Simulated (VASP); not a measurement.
CoSi: geometry relaxation (part 1 of 3)

- system: CoSi (P2₁3, 8 atoms in the cell)
- method: Kohn-Sham DFT of a periodic cell, PBE, VASP PAW PBE potentials, recommended, spin-polarised (VASP 6.6.1)

The structure derives from an entry of the Crystallography Open Database.

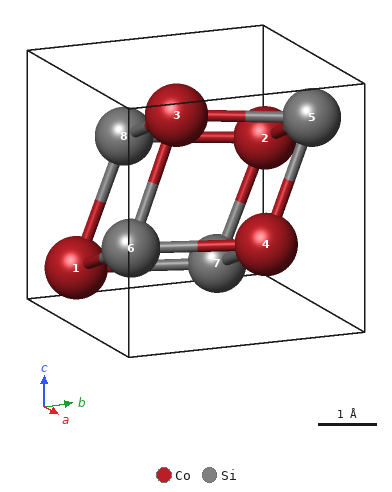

Fig. 1: The input geometry (ball-and-stick view of the cell of the calculation, seen slightly off an axis; atoms are numbered from 1 in the order of the input). Near neighbours in the crystal (not all of them lie inside the picture): Co has 7 Si at 2.32 to 2.43 Å; Si has 7 Co at 2.32 to 2.43 Å.

INCAR
```
SYSTEM = CoSi
  PREC = Accurate
  ENCUT = 600
  EDIFF = 1E-7
  ISMEAR = 1
  SIGMA = 0.1
  LREAL = .FALSE.
  LASPH = .TRUE.
  NELM = 150
  ALGO = Normal
  ISIF = 3
  LWAVE = .FALSE.
  LCHARG = .FALSE.
  ISPIN = 2
  MAGMOM = 1.5 1.5 1.5 -1.5 0 0 0 0
  LORBIT = 11
  LMAXMIX = 4
  GGA = PE
  IBRION = 2
  NSW = 90
  EDIFFG = -0.005
  AMIX = 0.2
  BMIX = 1E-4
  AMIX_MAG = 0.8
  BMIX_MAG = 1E-4
  KPAR = 4
```

KPOINTS
```
Automatic mesh
0
G
  8 8 8
  0 0 0
```

POSCAR
```
CoSi                                    
1.0
    4.4295537061     -0.0000040109      0.0000040134
   -0.0000040134      4.4295537061     -0.0000040109
    0.0000040109     -0.0000040134      4.4295537061
  Co              Si            
     4     4
Direct
     0.1449963117514750    0.1449968907579178    0.1449968108613464
     0.3550031092420822    0.8550031891386538    0.6449963117514752
     0.6449968108613462    0.3550036882485250    0.8550031092420823
     0.8550038806645820    0.6449961193354180    0.3550038806645820
     0.8431236025369366    0.8431250617368441    0.8431256963137719
     0.6568749382631559    0.1568743036862280    0.3431236025369367
     0.3431256963137719    0.6568763974630634    0.1568749382631561
     0.1568756503666496    0.3431243496333504    0.6568756503666497
```

Run on 4 threads of Intel Xeon @ 2.90GHz (Ice Lake), 64 GiB of memory available, shared host.

Command:
```bash
cat potpaw_PBE.64/Co/POTCAR potpaw_PBE.64/Si/POTCAR > POTCAR
mpirun -np 4 vasp_std > vasp.out
```

OSZICAR
```
N       E                     dE             d eps       ncg     rms          rms(c)
DAV:   1     0.375309674367E+03    0.37531E+03   -0.24288E+04 11880   0.200E+03
DAV:   2    -0.269818131285E+02   -0.40229E+03   -0.38946E+03 11880   0.408E+02
DAV:   3    -0.583955764670E+02   -0.31414E+02   -0.30278E+02 12951   0.136E+02
DAV:   4    -0.599659428435E+02   -0.15704E+01   -0.15487E+01 15818   0.269E+01
DAV:   5    -0.600243891790E+02   -0.58446E-01   -0.58373E-01 15990   0.501E+00    0.290E+01
DAV:   6    -0.557118964098E+02    0.43125E+01   -0.52479E+01 18051   0.822E+01    0.125E+01
DAV:   7    -0.549400857330E+02    0.77181E+00   -0.58020E+00 18039   0.337E+01    0.985E+00
DAV:   8    -0.551579758761E+02   -0.21789E+00   -0.27061E+00 18417   0.266E+01    0.920E+00
DAV:   9    -0.547514338329E+02    0.40654E+00   -0.14276E+00 18843   0.223E+01    0.304E+00
DAV:  10    -0.547494811235E+02    0.19527E-02   -0.17961E-01 15284   0.417E+00    0.132E+00
DAV:  11    -0.547481697173E+02    0.13114E-02   -0.11955E-02 17152   0.126E+00    0.681E-01
DAV:  12    -0.547470751258E+02    0.10946E-02   -0.52453E-03 16302   0.102E+00    0.340E-01
DAV:  13    -0.547468516142E+02    0.22351E-03   -0.25746E-03 17612   0.557E-01    0.142E-01
DAV:  14    -0.547469300102E+02   -0.78396E-04   -0.47433E-04 15158   0.251E-01    0.670E-02
DAV:  15    -0.547469161117E+02    0.13898E-04   -0.12538E-04 18104   0.158E-01    0.264E-02
DAV:  16    -0.547469115625E+02    0.45492E-05   -0.23470E-05 15958   0.551E-02    0.121E-02
DAV:  17    -0.547469111915E+02    0.37103E-06   -0.45293E-06 16294   0.228E-02    0.594E-03
DAV:  18    -0.547469104430E+02    0.74855E-06   -0.72286E-07 12490   0.973E-03    0.315E-03
DAV:  19    -0.547469099391E+02    0.50386E-06   -0.43309E-07  8271   0.801E-03    0.106E-03
DAV:  20    -0.547469098427E+02    0.96426E-07   -0.17497E-07  6840   0.405E-03
   1 F= -.54746910E+02 E0= -.54747869E+02  d E =-.547469E+02  mag=     0.0000
       N       E                     dE             d eps       ncg     rms          rms(c)
DAV:   1    -0.547469594991E+02   -0.49560E-04   -0.23111E-03 13635   0.372E-01    0.557E-02
DAV:   2    -0.547469303945E+02    0.29105E-04   -0.24692E-04 16998   0.199E-01    0.133E-02
DAV:   3    -0.547469259705E+02    0.44240E-05   -0.20541E-05 17644   0.572E-02    0.126E-02
DAV:   4    -0.547469224678E+02    0.35027E-05   -0.65389E-06 16865   0.297E-02    0.842E-03
DAV:   5    -0.547469217753E+02    0.69254E-06   -0.31731E-06 17438   0.329E-02    0.281E-03
DAV:   6    -0.547469217451E+02    0.30195E-07   -0.19158E-07  6589   0.745E-03
   2 F= -.54746922E+02 E0= -.54747882E+02  d E =-.119024E-04  mag=     0.0000
```

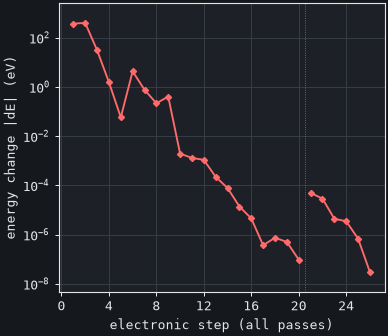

Fig. 2: Convergence of the self-consistent field: energy change |dE| against the electronic step. Each stretch between dotted lines is the SCF of one geometry step of a relaxation. The 2 ionic steps take 6 to 20 electronic steps each. The density is held fixed in the first few steps, and dE rises again when its update begins.

Parts of OUTCAR
```
SYSTEM = CoSi
   PREC = Accurate
   ENCUT = 600
   EDIFF = 1E-7
   ISMEAR = 1
   LREAL = .FALSE.
   LASPH = .TRUE.
   NELM = 150
   ISIF = 3
   ISPIN = 2
   LORBIT = 11
   GGA = PE
   IBRION = 2
   NSW = 90
   EDIFFG = -0.005
   AMIX = 0.2
   AMIX_MAG = 0.8

 ion  position               nearest neighbor table
   1  0.145  0.145  0.145-   5 2.32   6 2.33   8 2.33   7 2.33   8 2.43   6 2.43   7 2.43   4 2.72
                             4 2.72   2 2.72   3 2.72   3 2.72   2 2.72
   2  0.355  0.855  0.645-   6 2.32   7 2.33   8 2.33   5 2.33   8 2.43   7 2.43   5 2.43   4 2.72
                             4 2.72   3 2.72   1 2.72   3 2.72   1 2.72
   3  0.645  0.355  0.855-   7 2.32   5 2.33   8 2.33   6 2.33   8 2.43   5 2.43   6 2.43   4 2.72
                             4 2.72   2 2.72   1 2.72   2 2.72   1 2.72
   4  0.855  0.645  0.355-   8 2.32   6 2.33   7 2.33   5 2.33   6 2.43   5 2.43   7 2.43   1 2.72
                             2 2.72   3 2.72   1 2.72   2 2.72   3 2.72
   5  0.843  0.843  0.843-   1 2.32   3 2.33   2 2.33   4 2.33   3 2.43   4 2.43   2 2.43   6 2.74
                             7 2.74   8 2.74   8 2.74   6 2.74   7 2.74
   6  0.657  0.157  0.343-   2 2.32   1 2.33   3 2.33   4 2.33   1 2.43   4 2.43   3 2.43   5 2.74
                             7 2.74   8 2.74   8 2.74   5 2.74   7 2.74
   7  0.343  0.657  0.157-   3 2.32   2 2.33   1 2.33   4 2.33   2 2.43   4 2.43   1 2.43   5 2.74
                             6 2.74   8 2.74   8 2.74   5 2.74   6 2.74
   8  0.157  0.343  0.657-   4 2.32   1 2.33   3 2.33   2 2.33   2 2.43   3 2.43   1 2.43   7 2.74
                             5 2.74   6 2.74   7 2.74   5 2.74   6 2.74

  LATTYP: Found a simple cubic cell.
 ALAT       =     4.4295537061

  Lattice vectors:

 A1 = (   4.4295537061,  -0.0000040109,   0.0000040134)
 A2 = (  -0.0000040134,   4.4295537061,  -0.0000040109)
 A3 = (   0.0000040109,  -0.0000040134,   4.4295537061)

Analysis of symmetry for initial positions (statically):
=====================================================================
 Subroutine PRICEL returns:
 Original cell was already a primitive cell.

 Routine SETGRP: Setting up the symmetry group for a
 simple cubic supercell.

 Subroutine GETGRP returns: Found 12 space group operations
 (whereof  3 operations were pure point group operations)
 out of a pool of 48 trial point group operations.

The static configuration has the point symmetry C_3 .
 The point group associated with its full space group is T   .

Analysis of symmetry for dynamics (positions and initial velocities):
=====================================================================
 Subroutine PRICEL returns:
 Original cell was already a primitive cell.

 Routine SETGRP: Setting up the symmetry group for a
 simple cubic supercell.

 Subroutine GETGRP returns: Found 12 space group operations
 (whereof  3 operations were pure point group operations)
 out of a pool of 48 trial point group operations.

The dynamic configuration has the point symmetry C_3 .
 The point group associated with its full space group is T   .

Analysis of structural, dynamic, and magnetic symmetry:
=====================================================================
 Subroutine PRICEL returns:
 Original cell was already a primitive cell.

 Routine SETGRP: Setting up the symmetry group for a
 simple cubic supercell.

 Subroutine GETGRP returns: Found  3 space group operations
 (whereof  1 operations were pure point group operations)
 out of a pool of 48 trial point group operations.

The overall configuration has the point symmetry C_1 .
 The point group associated with its full space group is C_3 .

 Subroutine INISYM returns: Found  3 space group operations
 (whereof  1 operations are pure point group operations),
 and found     1 'primitive' translations

----------------------------------------------------------------------------------------

                                     Primitive cell

  volume of cell :      86.9120

  direct lattice vectors                    reciprocal lattice vectors
     4.429553706 -0.000004011  0.000004013     0.225756378  0.000000205 -0.000000204
    -0.000004013  4.429553706 -0.000004011     0.000000204  0.225756378  0.000000205
     0.000004011 -0.000004013  4.429553706    -0.000000205  0.000000204  0.225756378

  length of vectors
     4.429553706  4.429553706  4.429553706     0.225756378  0.225756378  0.225756378

  position of ions in fractional coordinates (direct lattice)
     0.144996312  0.144996891  0.144996811
     0.355003109  0.855003189  0.644996312
     0.644996811  0.355003688  0.855003109
     0.855003881  0.644996119  0.355003881
     0.843123603  0.843125062  0.843125696
     0.656874938  0.156874304  0.343123603
     0.343125696  0.656876397  0.156874938
     0.156875650  0.343124350  0.656875650

  ion indices of the primitive-cell ions
   primitive index   ion index
                 1           1
                 2           2
                 3           3
                 4           4
                 5           5
                 6           6
                 7           7
                 8           8

----------------------------------------------------------------------------------------

 KPOINTS: Automatic mesh

Automatic generation of k-mesh.
 Grid dimensions read from file:
 generate k-points for:    8    8    8

 Generating k-lattice:

  Cartesian coordinates                     Fractional coordinates (reciprocal lattice)
     0.028219547  0.000000026 -0.000000026     0.125000000 -0.000000000  0.000000000
     0.000000026  0.028219547  0.000000026    -0.000000000  0.125000000 -0.000000000
    -0.000000026  0.000000026  0.028219547     0.000000000  0.000000000  0.125000000

  Length of vectors
     0.028219547  0.028219547  0.028219547

  Shift w.r.t. Gamma in fractional coordinates (k-lattice)
     0.000000000  0.000000000  0.000000000

 Subroutine IBZKPT returns following result:
 ===========================================

 Found     90 irreducible k-points:

 Following reciprocal coordinates:
            Coordinates               Weight
  0.000000  0.000000  0.000000      1.000000
  0.125000  0.000000  0.000000      6.000000
  0.250000  0.000000  0.000000      6.000000
  0.375000  0.000000  0.000000      6.000000
  0.500000  0.000000  0.000000      3.000000
  0.125000  0.125000  0.000000      6.000000
  0.125000  0.000000  0.125000      6.000000
  0.250000  0.125000  0.000000      6.000000
  0.125000  0.000000  0.250000      6.000000
 -0.125000  0.250000  0.000000      6.000000
 -0.250000 -0.000000  0.125000      6.000000
  0.375000  0.125000  0.000000      6.000000
  0.125000  0.000000  0.375000      6.000000
 -0.125000  0.375000  0.000000      6.000000
 -0.375000  0.000000  0.125000      6.000000
  0.500000  0.125000  0.000000      6.000000
 -0.125000  0.500000  0.000000      6.000000
  0.250000  0.250000  0.000000      6.000000
  0.250000  0.000000  0.250000      6.000000
  0.375000  0.250000  0.000000      6.000000
  0.250000  0.000000  0.375000      6.000000
 -0.250000  0.375000  0.000000      6.000000
 -0.375000 -0.000000  0.250000      6.000000
  0.500000  0.250000  0.000000      6.000000
 [... further k-points ...]
   k-points           NKPTS =     90   k-points in BZ     NKDIM =     90   number of bands    NBANDS=     33
   number of dos      NEDOS =    301   number of ions     NIONS =      8
   total plane-waves  NPLWV =  46656
   dimension x,y,z NGX =    36 NGY =   36 NGZ =   36
   dimension x,y,z NGXF=    72 NGYF=   72 NGZF=   72
   ions per type =               4   4
   NGX,Y,Z   is equivalent  to a cutoff of  13.51, 13.51, 13.51 a.u.
   NGXF,Y,Z  is equivalent  to a cutoff of  27.02, 27.02, 27.02 a.u.
 SYSTEM =  CoSi
   PREC   = accura    normal or accurate (medium, high low for compatibility)
   ISTART =      0    job   : 0-new  1-cont  2-samecut
   ICHARG =      2    charge: 1-file 2-atom 10-const
   ISPIN  =      2    spin polarized calculation?
   LNONCOLLINEAR =      F non collinear calculations
   LSORBIT =      F    spin-orbit coupling
   LASPH  =      T    aspherical Exc in radial PAW
   ENCUT  =  600.0 eV  44.10 Ry    6.64 a.u.   8.85  8.85  8.85*2*pi/ulx,y,z
   NELM   =    150;   NELMIN=  2; NELMDL= -5     # of ELM steps
   EDIFF  = 0.1E-06   stopping-criterion for ELM
   LREAL  =      F    real-space projection
   EDIFFG = -.5E-02   stopping-criterion for IOM
   NSW    =     90    number of steps for IOM
   IBRION =      2    ionic relax: 0-MD 1-quasi-New 2-CG
   NFREE  =      1    steps in history (QN), initial steepest desc. (CG)
   ISIF   =      3    stress and relaxation
   ISYM   =      2    0-nonsym 1-usesym 2-fastsym
   POTIM  = 0.5000    time-step for ionic-motion
   TEBEG  =    0.0;   TEEND  =   0.0 temperature during run
   PSTRESS=    0.0 pullay stress
   NELECT =      52.0000    total number of electrons
   NUPDOWN=      -1.0000    fix difference up-down
   EMIN   =  10.00;   EMAX   =-10.00  energy-range for DOS
   EFERMI =   0.00;   METHOD = LEGACY
   ISMEAR =     1;   SIGMA  =   0.10  broadening in eV -4-tet -1-fermi 0-gaus
   EFERMI_NEDOS =   21; number of points for ismear=-14 and -15
   IALGO  =     38    algorithm
   IMIX   =      4    mixing-type and parameters
     AMIX     =   0.20;   BMIX     =  0.00
     AMIX_MAG =   0.80;   BMIX_MAG =  0.00
  volume/ion in A,a.u.               =      10.86        73.31
  Fermi-wavevector in a.u.,A,eV,Ry     =   1.379482  2.606843 25.891479  1.902970
  Thomas-Fermi vector in A             =   2.504447
   LORBIT       =     11    0 simple, 1 ext, 2 COOP (PROOUT), +10 PAW based schemes
   GGA     = PE    functional components
   LHFCALC =     F    Hartree Fock is set to
   AEXX    =    0.0000 exact exchange contribution
   IVDW    =     0    specifies the selected vdW correction
   LEPSILON=     F    determine dielectric tensor
   LRPA    =     F    only Hartree local field effects (RPA)
 conjugate gradient relaxation of ions
 spin polarized calculation
 Methfessel and Paxton  Order N= 1 SIGMA  =   0.10
  energy-cutoff  :      600.00
  volume of cell :       86.91
 maximum number of plane-waves:      2945
   NGX = 17   NGY = 17   NGZ = 17

--------------------------------------- Ionic step        1  -------------------------------------------

 number of electron      52.0000003 magnetization       0.0000695

 number of electron      52.0000003 magnetization      -0.0000069

 Free energy of the ion-electron system (eV)
  ---------------------------------------------------
  ext. energy  EPLUGINS =         0.00000000
  ---------------------------------------------------
  free energy    TOTEN  =       -54.74690984 eV

  energy without entropy =      -54.74978727  energy(sigma->0) =      -54.74786898

------------------------ aborting loop because EDIFF is reached ----------------------------------------

  FORCE on cell =-STRESS in cart. coord.  units (eV):
  Direction    XX          YY          ZZ          XY          YZ          ZX
  --------------------------------------------------------------------------------------
  -------------------------------------------------------------------------------------
  Total        0.0143064      0.0143064      0.0143064      0.0001255      0.0001255     -0.0001255
  in kB        0.2637315      0.2637315      0.2637315      0.0023126      0.0023126     -0.0023126
  external PRESSURE =       0.2637315 kB  Pullay stress =       0.0000000 kB

 VOLUME and BASIS-vectors are now :
 -----------------------------------------------------------------------------
  energy-cutoff  :      600.00
  volume of cell :       86.91
      direct lattice vectors                 reciprocal lattice vectors
     4.429553706 -0.000004011  0.000004013     0.225756378  0.000000205 -0.000000204
    -0.000004013  4.429553706 -0.000004011     0.000000204  0.225756378  0.000000205
     0.000004011 -0.000004013  4.429553706    -0.000000205  0.000000204  0.225756378

 POSITION                                       TOTAL-FORCE (eV/Angst)
 -----------------------------------------------------------------------------------
      0.64227      0.64227      0.64227         0.003796      0.003746      0.003730
      1.57250      3.78728      2.85704        -0.003746     -0.003730      0.003796
      2.85705      1.57250      3.78728         0.003730     -0.003796     -0.003746
      3.78728      2.85704      1.57251        -0.003767      0.003767     -0.003767
      3.73466      3.73466      3.73467         0.004936      0.004877      0.004832
      2.90966      0.69488      1.51989        -0.004877     -0.004832      0.004936
      1.51989      2.90967      0.69488         0.004832     -0.004936     -0.004877
      0.69489      1.51988      2.90967        -0.004905      0.004905     -0.004905
 -----------------------------------------------------------------------------------
    total drift:                                0.000000     -0.000000      0.000000

  FREE ENERGIE OF THE ION-ELECTRON SYSTEM (eV)
  ---------------------------------------------------
  free  energy   TOTEN  =       -54.7469098427 eV

  energy  without entropy=      -54.7497872684  energy(sigma->0) =      -54.74786898

--------------------------------------- Ionic step        2  -------------------------------------------

 number of electron      52.0000003 magnetization       0.0000024

 number of electron      52.0000003 magnetization      -0.0000008

 Free energy of the ion-electron system (eV)
  ---------------------------------------------------
  ext. energy  EPLUGINS =         0.00000000
  ---------------------------------------------------
  free energy    TOTEN  =       -54.74692175 eV

  energy without entropy =      -54.74980246  energy(sigma->0) =      -54.74788198

 E-fermi :  12.1020     XC(G=0): -12.8700     alpha+bet :-19.8857

 val. band max:       12.0987416145   @ k =   0.1250  -0.1250   0.1250
 cond. band min:      12.1086643479   @ k =   0.0000   0.0000   0.0000
 fundamental gap:      0.0099227334
 Fermi energy:        12.1019681379

 spin component 1
```

Run time: the PBE cell relaxation behind this (8 atoms in its input) took 3.6 min of wall time on 4 MPI ranks of Intel Xeon Platinum 8375C (Ice Lake). The machine was shared, so the time is rough.
